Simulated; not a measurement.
# MoS₂: single-point calculation

MoS₂ (9 atoms in the cell), computed with DFT, PBE, dispersion d3bj, plane waves, PAW, no spin polarisation.

The structure derives from a Materials Project entry. Figures and captions count atoms from 1; the log counts them from 0 in places.

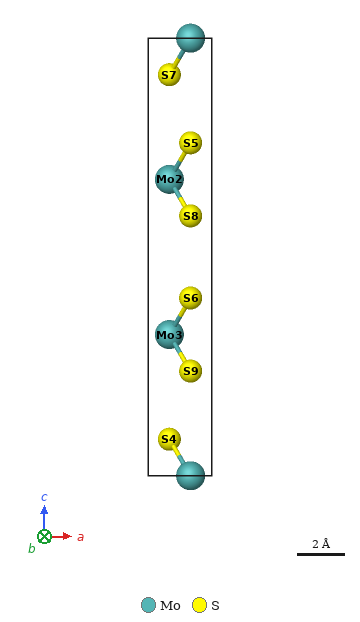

Figure 1. The structure as given in the input (ball-and-stick view of the cell of the calculation, along the b axis; atoms are numbered from 1 in the order of the input).

### The input
```yaml
crystal:
  lattice:
    - [3.1494121171, 0.0, 0.0]
    - [-1.5747060585, 2.7274709004, 0.0]
    - [0.0, 0.0, 18.7539464414]
  atoms:
    - { symbol: Mo, position: [0.6666666667, 0.3333333333, 0.0] }
    - { symbol: Mo, position: [0.3333333333, 0.6666666667, 0.6773040817] }
    - { symbol: Mo, position: [0.3333333333, 0.6666666667, 0.3226959183] }
    - { symbol: S, position: [0.3333333333, 0.6666666667, 0.0834878213] }
    - { symbol: S, position: [0.6666666667, 0.3333333333, 0.7608217706] }
    - { symbol: S, position: [0.6666666667, 0.3333333333, 0.4062115672] }
    - { symbol: S, position: [0.3333333333, 0.6666666667, 0.9165121787] }
    - { symbol: S, position: [0.6666666667, 0.3333333333, 0.5937884328] }
    - { symbol: S, position: [0.6666666667, 0.3333333333, 0.2391782294] }
basis:
  ecutwfc: 420
kpoints:
  mp_grid: { grid: [12, 12, 1] }
hamiltonian:
  xc: pbe
  dispersion: d3bj
scf:
  occupations: { method: tetrahedron }
output:
  forces: true
  eigenvalues: true
  stress: true
```

Command:
```bash
dft run input.yaml --threads 1 --pin off --max-ram 3072MiB --backend cpu --events-out ev --progress --plain --runs-dir out
```

### Output
```
Warning: output.forces, output.stress, relax.cell or npt_langevin: where a Kohn–Sham band that disperses or a degenerate level is filled in part under the method tetrahedron, the forces or the stress that this run publishes need not agree with its energy (scf.occupations.method in the input reference, under Limitations); prefer a smearing scheme for the forces or the stress
Engine: dft, aarch64-unknown-linux-gnu
Pseudopotentials: kind: paw
Pseudopotential: Mo, paw, valence charge 14, recommended cutoff 420 eV (normal), Mo.paw
Pseudopotential: S, paw, valence charge 6, recommended cutoff 420 eV (normal), S.paw
Functional definition: PBE
  parameter kappa = 0.804
  parameter beta = 0.06672455060314922
  exchange = pbe_x(kappa = kappa, mu = beta*pi^2/3)
  correlation = pbe_c(beta = beta)
Crystal: 9 atoms, lattice volume = 161.095 Å³
Basis set: ecut = 420 eV, 3135 PW (Γ), exchange–correlation on 48×48×256 points (8 copies of the dense FFT grid, shifted against one another)
Bands: 48, of which v1, the nominal top of the filled ones, is band 39 counted from 1 (38 counted from 0)
Symmetry: 12 space group operations
Space group: P-6m2 (ITA 187), of the structure as read, at distance tolerance 5.4e-5 Å
k-points: 19 of 144 (time reversal used)
Non-local potential: Mo, projectors of the file, l = 0: 3, l = 1: 2, l = 2: 2, l = 3: 1
Non-local potential: S, projectors of the file, l = 0: 2, l = 1: 2, l = 2: 2
PAW form: soft (Blöchl's): semilocal exchange-correlation on the pseudo side does not see the compensation charge
PAW one-centre angular grid: Mo, 590 points (default); XC on 64 Gauss nodes
PAW one-centre angular grid: S, 110 points (default); XC on 64 Gauss nodes
Initial density: superposition of atomic densities (neutral atoms: chi_scale 0, normalization atom), corrected by the library's trained network
Initial wavefunctions: pseudopotential atomic-orbital guess
Functional: x = pbe(κ = 0.804, μ = 0.2195149727645171), c = pbe(β = 0.06672455060314922)
SCF iter   1: F=—  HF=-20292.029860 eV  |F-HF|=—  |Δ(HF+E_count)|=         —  Δρ=5.58e-3  dr2=2.48e-2  ethr=1.77e-3  ⟨swp⟩=6.5  Hψ=3612  notcnv=0
preconditioner: auto → Resta (q_TF=auto, 2.418 Å⁻¹)  ε∞=8.6  [insulator: Δε(μ)=0.919 eV  Ē_g=7.815 eV  n_scr=44 (ndim 8)  ℏωp=21.5 eV  f_vac=0.040  ε∞_Penn≈8.6]
SCF iter   2: F=—  HF=-20292.041926 eV  |F-HF|=—  |Δ(HF+E_count)|=   1.21e-2  Δρ=3.17e-3  dr2=4.50e-3  ethr=3.18e-5  ⟨swp⟩=2.2  Hψ=1580  notcnv=0  defer=49
SCF iter   3: F=—  HF=-20292.048639 eV  |F-HF|=—  |Δ(HF+E_count)|=   6.71e-3  Δρ=1.01e-3  dr2=1.70e-3  ethr=5.77e-6  ⟨swp⟩=2.2  Hψ=1400  notcnv=0  defer=49
SCF iter   4: F=—  HF=-20292.049255 eV  |F-HF|=—  |Δ(HF+E_count)|=   6.16e-4  Δρ=2.31e-4  dr2=1.83e-4  ethr=2.17e-6  ⟨swp⟩=2.7  Hψ=1400  notcnv=0  defer=49
SCF iter   5: F=—  HF=-20292.049244 eV  |F-HF|=—  |Δ(HF+E_count)|=   1.07e-5  Δρ=9.00e-5  dr2=3.60e-5  ethr=2.35e-7  ⟨swp⟩=2.3  Hψ=1394  notcnv=0  defer=49
SCF iter   6: F=—  HF=-20292.049247 eV  |F-HF|=—  |Δ(HF+E_count)|=   3.15e-6  Δρ=3.22e-5  dr2=4.37e-6  ethr=4.61e-8  ⟨swp⟩=2.8  Hψ=1422  notcnv=0  defer=49
SCF iter   7: F=—  HF=-20292.049248 eV  |F-HF|=—  |Δ(HF+E_count)|=   8.73e-7  Δρ=1.09e-5  dr2=4.01e-7  ethr=5.60e-9  ⟨swp⟩=3.2  Hψ=1453  notcnv=0  defer=49
SCF iter   8: F=-20292.049248 eV  HF=-20292.049248 eV  |F-HF|=5.10e-9  |Δ(HF+E_count)|=   2.03e-7  Δρ=2.25e-6  dr2=1.45e-8  ethr=1.28e-10  ⟨swp⟩=7.7  Hψ=3796  notcnv=0
SCF 1 converged in 8 iterations: F = -20292.049248 eV  dr2 = 1.45e-8
  greatest PAW one-centre occupation: 0.998 electrons in one spin orbital (limit 2), on the Mo atom at site 0 (counted from 0), in its partial waves of l = 0
```

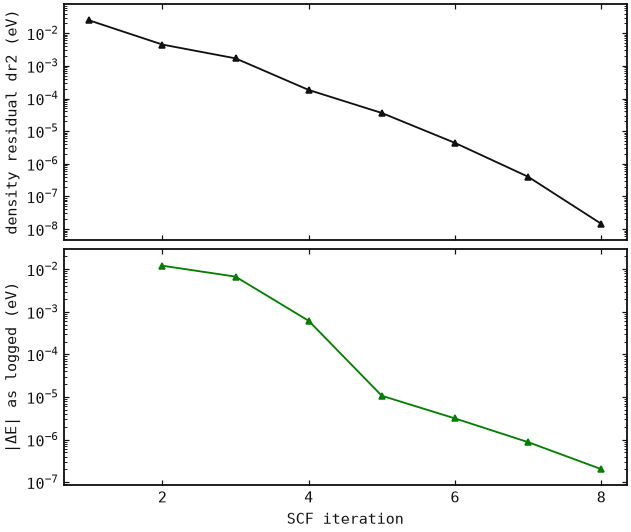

Figure 2. Convergence of the self-consistent field: density residual dr2 and size of the energy change against the SCF iteration. The residual falls at every step.

```
SCF converged after 8 iterations
Stability not checked: this state was not tested for a lower state beside it, because cold or Methfessel-Paxton smearing, or corrected tetrahedra, fill the levels in a way that the test cannot read (fill_not_monotonic; see scf.lower_state_search)
Free energy (F): -20292.049248 eV
Harris-Foulkes:  -20292.049248 eV  (|F-HF|=5.10e-9)
Internal energy: -20292.049248 eV  (E = F + TS)
E sigma→0 (E₀):  -20292.049248 eV
Fermi energy:    10.800964 eV
--- Per-component energies (eV) ---
  E_band       = -472.243431
  E_kinetic    = 1971.356022
  E_local      = -6251.282850  (includes V_loc(G=0)·N_el)
  E_nonlocal   = 597.789146
  E_hartree    = 2443.517129
  E_xc         = -1136.886828
  E_vxc        = -1216.885093  (∫ρ·V_xc dr)
  E_paw        = -13204.772662  (= ΣΔE_a)
  E_vpaw       = -460.247841  (= ΣTr[D̂ρ^β])
  E_aug_tail   = 0.000124  (compensation charges beyond the density's cutoff)
  E_ewald      = -4707.954880
  E_disp       = -3.814449  (pairwise vdW)
  E_smearing   = -0.000000  (= −TS)
  E_closure    = 0.000000  (closes the sum)
  Σ components = -20292.049248   (vs F -20292.049248, Δ=0.00e0)
--- Forces (eV/Å), atoms counted from 1 ---
  atom   1  Mo    -0.00000000     0.00000000    -0.00000000
  atom   2  Mo    -0.00000000    -0.00000000     0.00000193
  atom   3  Mo    -0.00000000    -0.00000000    -0.00000193
  atom   4  S     -0.00000000     0.00000000     0.00424257
  atom   5  S      0.00000000     0.00000000     0.00362634
  atom   6  S      0.00000000     0.00000000     0.00262443
  atom   7  S      0.00000000     0.00000000    -0.00424257
  atom   8  S      0.00000000     0.00000000    -0.00262443
  atom   9  S      0.00000000     0.00000000    -0.00362634
  max |Σ_I F_I| component: 6.25e-17 eV/Å
--- Stress (GPa, compression-positive) ---
       -0.006000      -0.000000       0.000000
       -0.000000      -0.006000      -0.000000
        0.000000      -0.000000       0.001526
  P = ⅓ Tr σ = -0.0035 GPa (-0.035 kbar)
--- Band table (eV; the first three rows and the last of 19) ---
  k-point 0: bands = ["-50.6310", "-50.6296", "-50.6296", "-24.7918", "-24.7917", "-24.7917", "-24.5480", "-24.5480", "-24.5451", "-24.5451", "-24.5451", "-24.5451", "-4.1690", "-4.0121", "-3.9344", "-2.8787", "-2.7438", "-2.4975", "3.9470", "4.5341", "4.7506", "7.5966", "7.5966", "7.6112", "7.6112", "7.6126", "7.6126", "7.6707", "7.9414", "8.7138", "8.7138", "8.7344", "8.7344", "8.7586", "8.7586", "9.5516", "9.6611", "10.6427", "10.8010", "13.0079", "13.0079", "13.0084", "13.0084", "13.0538", "13.0538", "13.1745", "13.1745", "13.3009"]
  k-point 1: bands = ["-50.6281", "-50.6268", "-50.6268", "-24.7862", "-24.7861", "-24.7861", "-24.5765", "-24.5736", "-24.5736", "-24.5544", "-24.5515", "-24.5515", "-4.0614", "-3.9056", "-3.8283", "-2.8279", "-2.6971", "-2.4587", "4.0691", "4.6492", "4.8655", "7.3530", "7.3642", "7.3755", "7.4364", "7.6602", "7.7057", "7.7243", "7.7246", "8.2918", "8.5417", "8.5641", "8.5907", "8.8609", "8.8647", "9.6697", "9.7471", "10.5157", "10.6151", "12.8577", "12.9035", "12.9450", "12.9702", "13.0368", "13.0617", "13.0992", "13.1172", "13.1621"]
  k-point 2: bands = ["-50.6202", "-50.6189", "-50.6189", "-24.7708", "-24.7707", "-24.7707", "-24.6539", "-24.6509", "-24.6509", "-24.5721", "-24.5691", "-24.5691", "-3.7539", "-3.6024", "-3.5272", "-2.6827", "-2.5644", "-2.3490", "4.3856", "4.9308", "5.1428", "6.7793", "6.7904", "6.8309", "6.9804", "7.1508", "7.5614", "8.0066", "8.0312", "8.0396", "8.1426", "8.1669", "8.1957", "8.8624", "8.8870", "9.6167", "9.6902", "10.0640", "10.0875", "12.3434", "12.6501", "12.6642", "12.7534", "12.8852", "12.9404", "12.9452", "13.0188", "13.0868"]
  k-point 18: bands = ["-50.5824", "-50.5811", "-50.5811", "-24.8593", "-24.8561", "-24.8561", "-24.8124", "-24.8093", "-24.8093", "-24.6967", "-24.6967", "-24.6967", "-1.7894", "-1.7774", "-1.7622", "-1.7556", "-1.7523", "-1.6835", "4.5946", "4.6516", "4.7459", "5.4146", "5.4285", "5.5034", "5.9059", "6.0725", "6.1375", "6.4810", "6.4839", "6.5143", "7.1383", "7.3150", "7.3286", "7.7877", "8.0926", "8.2640", "10.1001", "10.1979", "10.2377", "11.9792", "11.9807", "11.9872", "12.8200", "13.0379", "13.6520", "13.6978", "13.7630", "13.9370"]
```

### Summary

```json
{"quantity": "outcome", "value": "converged"}
{"quantity": "space group (tolerance 0.01 Å)", "value": "P-6m2 (187)"}
{"quantity": "electrons treated", "value": "78"}
{"quantity": "free energy", "value": "−20292.0492 eV"}
{"quantity": "Fermi energy", "value": "10.801 eV"}
{"quantity": "gap on the k-point mesh", "value": "0.95 eV"}
{"quantity": "pressure", "value": "0.00 GPa"}
{"quantity": "largest force (length of the vector)", "value": "0.004 eV/Å"}
{"quantity": "hardware", "value": "1 thread of an Arm (aarch64) CPU, shared host"}
{"quantity": "wall time", "value": "9.1 s"}
{"quantity": "peak memory", "value": "0.4 GiB"}
```

### Notes

Settings chosen away from the usual ones: scf.occupations.width removed; scf.occupations.method set to tetrahedron (from gaussian).
